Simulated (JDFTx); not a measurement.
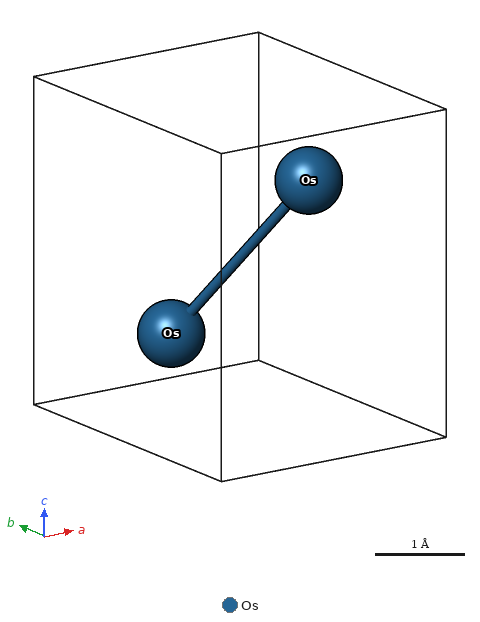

Fig. 1: The structure as given in the input (ball-and-stick view of the cell of the calculation, seen at an oblique angle). An atom can appear more than once, as a periodic image. Near neighbours in the periodic cell (some may lie outside the picture): Os has 12 Os at 2.68 to 2.73 Å.

**Band-structure run of Os**

- system: Os (2 atoms in the cell)
- method: Kohn-Sham DFT of a periodic cell, PBE, PseudoDojo-SR-PBE-0.4.1-standard, no spin polarisation (JDFTx 1.7.0 (patched build))

The structure derives from an entry of the Crystallography Open Database.

**The program's output**
```
*************** JDFTx 1.7.0 (patched build) ***************

Input parsed successfully to the following command list (including defaults):
[... the input with its defaults ...]

---------- Initializing the Grid ----------
R =
[       5.1667     -2.58335            0  ]
[            0      4.47449            0  ]
[            0            0      8.16305  ]
unit cell volume = 188.716
G =
[    1.21609   0.702111         -0  ]
[          0    1.40422          0  ]
[          0         -0   0.769711  ]
Minimum fftbox size, Smin = [  44  44  64  ]
Chosen fftbox size, S = [  48  48  64  ]

---------- Initializing tighter grid for wavefunction operations ----------
R =
[       5.1667     -2.58335            0  ]
[            0      4.47449            0  ]
[            0            0      8.16305  ]
unit cell volume = 188.716
G =
[    1.21609   0.702111         -0  ]
[          0    1.40422          0  ]
[          0         -0   0.769711  ]
Minimum fftbox size, Smin = [  32  32  48  ]
Chosen fftbox size, S = [  32  32  48  ]

---------- Exchange Correlation functional ----------
Initalized PBE GGA exchange.
Initalized PBE GGA correlation.

---------- Setting up pseudopotentials ----------
Width of ionic core gaussian charges (only for fluid interactions / plotting) set to 0

Reading pseudopotential file 'pseudo/Os.upf':
  'Os' pseudopotential, 'PBE' functional
  Generated using ONCVPSP code by D. R. Hamann
  16 valence electrons, 4 orbitals, 8 projectors, 1001 radial grid points, with lMax = 3
    5S    l: 0   occupation:  2.0   eigenvalue: -3.364482
    5P    l: 1   occupation:  6.0   eigenvalue: -1.868329
    5D    l: 2   occupation:  6.0   eigenvalue: -0.229874
    6S    l: 0   occupation:  2.0   eigenvalue: -0.225894
  Core radius for overlap checks: 2.19 bohrs.

Initialized 1 species with 2 total atoms.

Folded 50 k-points by 1x1x1 to 50 k-points.

---------- Setting up k-points, bands, fillings ----------
No reducable k-points.
Computing the number of bands and number of electrons
Calculating initial fillings.
nElectrons:  32.000000   nBands: 23   nStates: 50

----- Setting up reduced wavefunction bases (one per k-point) -----
average nbasis = 2029.360 , ideal nbasis = 2028.646

---------- Setting up ewald sum ----------
Optimum gaussian width for ewald sums = 2.038645 bohr.
Real space sum over 1521 unit cells with max indices [  6  6  4  ]
Reciprocal space sum over 2057 terms with max indices [  5  5  8  ]

---------- Allocating electronic variables ----------
Reading n from file 'run.n' ... done
Initializing wave functions:  linear combination of atomic orbitals
Note: number of bands (23) exceeds available atomic orbitals (20)

----------- Band structure minimization -------------
Minimization will be done independently for each quantum number.

---- Minimization of quantum number:     0  [ +0.0000000 +0.0000000 +0.0000000 ]  0.040000000 ----
BandDavidson: Iter:   0  Eband: +0.279945012485909
BandDavidson: Iter:   1  Eband: +0.245793465239071  dEband: -3.415155e-02
BandDavidson: Iter:   2  Eband: +0.240476675965825  dEband: -5.316789e-03
BandDavidson: Iter:   3  Eband: +0.240018504553684  dEband: -4.581714e-04
[... 546 lines of inner loops ...]
BandDavidson: Iter:   5  Eband: +0.253969195022842  dEband: -1.750494e-06
BandDavidson: Iter:   6  Eband: +0.253968926651836  dEband: -2.683710e-07
BandDavidson: Converged (dEband<1.000000e-06)
	FillingsUpdate:  mu: +0.959832190  nElectrons: 32.000000
WARNING: these k-points are no uniform mesh, so that mu and the fillings of partly filled bands are only those of these points: take mu from the calculation that made the density or potential.

Dumping 'bands.eigStats' ...
	eMin: -2.222317 at state 17 ( [ +0.000000 +0.000000 +0.000000 ] spin 0 )
	HOMO: +0.958209 at state 41 ( [ +0.500000 +0.000000 +0.500000 ] spin 0 )
	mu  : +0.959832
	LUMO: +0.961653 at state 19 ( [ +0.000000 +0.000000 +0.333333 ] spin 0 )
	eMax: +1.600942 at state 40 ( [ +0.000000 +0.000000 +0.500000 ] spin 0 )
	HOMO-LUMO gap: +0.003443
	Optical gap  : +0.034525 at state 13 ( [ +0.166667 +0.166667 +0.000000 ] spin 0 )
Done!
```

This output came from the following input.

**The input**
```
lattice \
    5.1667001973    -2.5833500987     0.0000000000 \
    0.0000000000     4.4744936247     0.0000000000 \
    0.0000000000     0.0000000000     8.1630499405
coords-type Cartesian
ion Os     2.5833500989     1.4914978747     6.1222874554 1
ion Os    -0.0000000003     2.9829957499     2.0407624851 1

ion-species pseudo/Os.upf
elec-cutoff 37 296
elec-ex-corr gga-PBE
elec-smearing Fermi 0.0018374661
elec-n-bands 23
electronic-minimize nIterations 30 energyDiffThreshold 1e-06
davidson-band-ratio 1.3
forces-output-coords Cartesian
include path.kpoints
symmetries none
fix-electron-density run.$VAR

dump-name bands.$VAR
dump End Ecomponents EigStats BandEigs Kpoints Forces
```

**File path.kpoints**
```
kpoint +0.0000000000 +0.0000000000 +0.0000000000 0.020000000000
kpoint +0.0833333333 +0.0000000000 +0.0000000000 0.020000000000
kpoint +0.1666666667 +0.0000000000 +0.0000000000 0.020000000000
kpoint +0.2500000000 +0.0000000000 +0.0000000000 0.020000000000
kpoint +0.3333333333 +0.0000000000 +0.0000000000 0.020000000000
kpoint +0.4166666667 +0.0000000000 +0.0000000000 0.020000000000
kpoint +0.5000000000 +0.0000000000 +0.0000000000 0.020000000000
kpoint +0.4444444444 +0.1111111111 +0.0000000000 0.020000000000
kpoint +0.3888888889 +0.2222222222 +0.0000000000 0.020000000000
kpoint +0.3333333333 +0.3333333333 +0.0000000000 0.020000000000
kpoint +0.2916666667 +0.2916666667 +0.0000000000 0.020000000000
kpoint +0.2500000000 +0.2500000000 +0.0000000000 0.020000000000
kpoint +0.2083333333 +0.2083333333 +0.0000000000 0.020000000000
kpoint +0.1666666667 +0.1666666667 +0.0000000000 0.020000000000
kpoint +0.1250000000 +0.1250000000 +0.0000000000 0.020000000000
kpoint +0.0833333333 +0.0833333333 +0.0000000000 0.020000000000
kpoint +0.0416666667 +0.0416666667 +0.0000000000 0.020000000000
kpoint +0.0000000000 +0.0000000000 +0.0000000000 0.020000000000
kpoint +0.0000000000 +0.0000000000 +0.1666666667 0.020000000000
kpoint +0.0000000000 +0.0000000000 +0.3333333333 0.020000000000
kpoint +0.0000000000 +0.0000000000 +0.5000000000 0.020000000000
kpoint +0.0714285714 +0.0000000000 +0.5000000000 0.020000000000
kpoint +0.1428571429 +0.0000000000 +0.5000000000 0.020000000000
kpoint +0.2142857143 +0.0000000000 +0.5000000000 0.020000000000
kpoint +0.2857142857 +0.0000000000 +0.5000000000 0.020000000000
kpoint +0.3571428571 +0.0000000000 +0.5000000000 0.020000000000
kpoint +0.4285714286 +0.0000000000 +0.5000000000 0.020000000000
kpoint +0.5000000000 +0.0000000000 +0.5000000000 0.020000000000
kpoint +0.4583333333 +0.0833333333 +0.5000000000 0.020000000000
kpoint +0.4166666667 +0.1666666667 +0.5000000000 0.020000000000
kpoint +0.3750000000 +0.2500000000 +0.5000000000 0.020000000000
kpoint +0.3333333333 +0.3333333333 +0.5000000000 0.020000000000
kpoint +0.2962962963 +0.2962962963 +0.5000000000 0.020000000000
kpoint +0.2592592593 +0.2592592593 +0.5000000000 0.020000000000
kpoint +0.2222222222 +0.2222222222 +0.5000000000 0.020000000000
kpoint +0.1851851852 +0.1851851852 +0.5000000000 0.020000000000
kpoint +0.1481481481 +0.1481481481 +0.5000000000 0.020000000000
kpoint +0.1111111111 +0.1111111111 +0.5000000000 0.020000000000
kpoint +0.0740740741 +0.0740740741 +0.5000000000 0.020000000000
kpoint +0.0370370370 +0.0370370370 +0.5000000000 0.020000000000
kpoint +0.0000000000 +0.0000000000 +0.5000000000 0.020000000000
kpoint +0.5000000000 +0.0000000000 +0.5000000000 0.020000000000
kpoint +0.5000000000 +0.0000000000 +0.3333333333 0.020000000000
kpoint +0.5000000000 +0.0000000000 +0.1666666667 0.020000000000
kpoint +0.5000000000 +0.0000000000 +0.0000000000 0.020000000000
kpoint +0.3333333333 +0.3333333333 +0.0000000000 0.020000000000
kpoint +0.3333333333 +0.3333333333 +0.1250000000 0.020000000000
kpoint +0.3333333333 +0.3333333333 +0.2500000000 0.020000000000
kpoint +0.3333333333 +0.3333333333 +0.3750000000 0.020000000000
kpoint +0.3333333333 +0.3333333333 +0.5000000000 0.020000000000
```

Run as:
```bash
jdftx -c 1 -i bands.in -o bands.out
```

**Results in brief**

```tsv
quantity	value
outcome	converged
space group (tolerance 0.01 Å)	P6₃/mmc (194)
electrons treated	32
gap on the band path	0.00 eV
hardware	1 thread of Intel Xeon @ 2.90GHz (Ice Lake), 32 GiB of memory available, shared host
wall time	14 s
peak memory	0.09 GiB
```

**Remarks**

Spin–orbit coupling is left out, which matters for Os.
